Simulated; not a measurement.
# CF+ (quintet): trial inputs and their diagnosis

2 inputs are run for CF+ (quintet) as typed; the log has to tell whether the result can be used and what must change.

Program: an electronic-structure code, Gaussian basis. Level of theory: the settings change from run to run. These are calculated values, not measurements.

10 further runs of the same task are left out: 3 that didn't finish, 7 set aside as unsound or not needed. Runs told in other sessions of the task aren't counted.

## 1. The geometry

The geometry is a PBE0/def2-TZVP stationary point (not a proven minimum) of the parent state, kept for this charge and spin.

2 atoms, charge 1, spin multiplicity 5.

Atoms are counted from 1 here; the program's logs count them from 0.

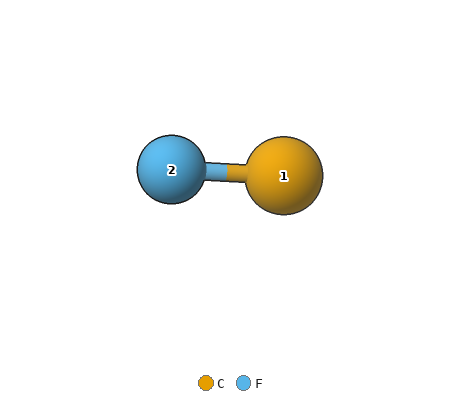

The geometry (carbon amber, fluorine blue); atoms are numbered from 1 in the order of the file.

## 2. Input 1

in.yaml

```yaml
crystal:
  periodic: [false, false, false]
  atoms:
    - {symbol: C, position_ang: [0.000000, 0.000000, 0.000000]}
    - {symbol: F, position_ang: [0.000000, 0.000000, 1.206700]}
basis:
  gaussian: {orbitals: def2-mTZVP, fitting: {mean_field: def2-universal-jkfit}}
total_charge: 1
magnetization: {spin_polarized: false, initial_magnetization: 4}
correlation: {method: mp2, frozen_orbitals: {C: 20}}
scf: {lower_state_search: light}
```

Run with:

```console
dft run in.yaml --threads 1 --pin off --events-out ev --progress --plain --max-ram 2393MiB
```

Log:

```text
Functional definition: HF
  name "HF"
  cite "Fock, Z. Phys. 61, 126 (1930) doi:10.1007/BF01340294"
  parent pbe
  exchange = exact_x
  correlation = 0
Error: "frozen_orbitals" has no count for F
```

It took 0.03 s on 1 thread of Arm Neoverse V2, shared host.

What is wrong: The run was refused. The frozen-orbital counts are incomplete or too large. To mend it, leave frozen_orbitals out, or give each element a count that its core has.

## 3. Input 2

in.yaml

```yaml
crystal:
  periodic: [false, false, false]
  atoms:
    - {symbol: C, position_ang: [0.000000, 0.000000, 0.000000]}
    - {symbol: F, position_ang: [0.000000, 0.000000, 1.206700]}
basis:
  gaussian: {orbitals: aug-cc-pVDZ}
total_charge: 1
magnetization: {spin_polarized: false, initial_magnetization: 4}
correlation: {active_space: {window: {electrons: 6, orbitals: 6}, states: [{multiplicity: 6, weights: [1, 1, 1, 1, 1, 1, 1, 1, 1, 1, 1, 1, 1, 1, 1, 1, 1, 1, 1, 1, 1, 1, 1, 1, 1, 1, 1, 1, 1, 1]}]}}
accuracy: high
```

The command is unchanged.

Log:

```text
Functional definition: HF
  name "HF"
  cite "Fock, Z. Phys. 61, 126 (1930) doi:10.1007/BF01340294"
  parent pbe
  exchange = exact_x
  correlation = 0
813 factors; integrals over basis functions are off by at most 3.3e-9 eV
mean field evaluation 1: about -3713.0262 eV, gradient 1.4e1 eV
mean field evaluation 2: about -3713.0308 eV, gradient 1.4e1 eV
mean field evaluation 4: about -3714.3314 eV, gradient 1.3e0 eV
mean field evaluation 8: about -3714.3469 eV, gradient 6.0e-5 eV
mean field evaluation 16: about -3714.3457 eV, gradient 6.4e-1 eV
mean field -3714.34692966 eV, -136.4997319904 hartree, gradient 6.6e-9 eV, S^2 6.000000; 2 other end points of the search recorded, 0 dependent functions left out
reference -3714.34692966 eV, -136.4997319904 hartree; 9, 5 occupied and 37, 41 virtual orbitals, 813 factors
Error: 6 electrons in 6 orbitals have no state of multiplicity 6
```

Wall time 0.36 s (1 thread of Arm Neoverse V2, shared host).

Diagnosis: The run stopped with an error. The list of states asked for (weights, spin or count) can't be met. Fix: mend what the message names.

## 4. How the runs ended

```csv
input,level,ended,cause,time
1,MP2 on ROHF/def2-mTZVP,refused,the frozen-orbital counts are incomplete or too large,0.03 s
2,"CASSCF(6,6)/aug-cc-pVDZ",stopped by an error,"the list of states asked for (weights, spin or count) can't be met",0.36 s
```

1 refused, 1 stopped by an error.
